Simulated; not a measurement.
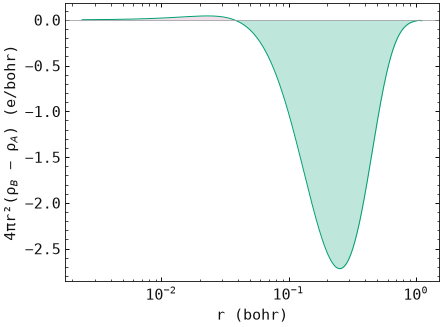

Two charge states of scandium were computed: Sc¹²⁺ in 1s1 2s2 2p6 (high spin); Sc¹³⁺ in 1s1 2s2 2p5 (high spin). Method: scalar-relativistic Kohn-Sham, BLYP, spin-polarised, spherical densities, finite nucleus; computed with the in-house radial solver.

The plot shows the radial density of run B less that of run A; on the logarithmic r axis, areas aren't charges.

### Which run is A and which is B? Where does the charge move?

A is Sc¹²⁺ in 1s1 2s2 2p6 (high spin); B is Sc¹³⁺ in 1s1 2s2 2p5 (high spin). B holds hardly more charge than A anywhere and 1.0 electrons fewer where it is negative (most at r = 0.25 bohr), a net change of −1. The energy of B less that of A is 786.0 eV.

Of two timed runs behind this, the shorter took 0.29 s of wall time and the longer 0.33 s, on one thread (processor not recorded).
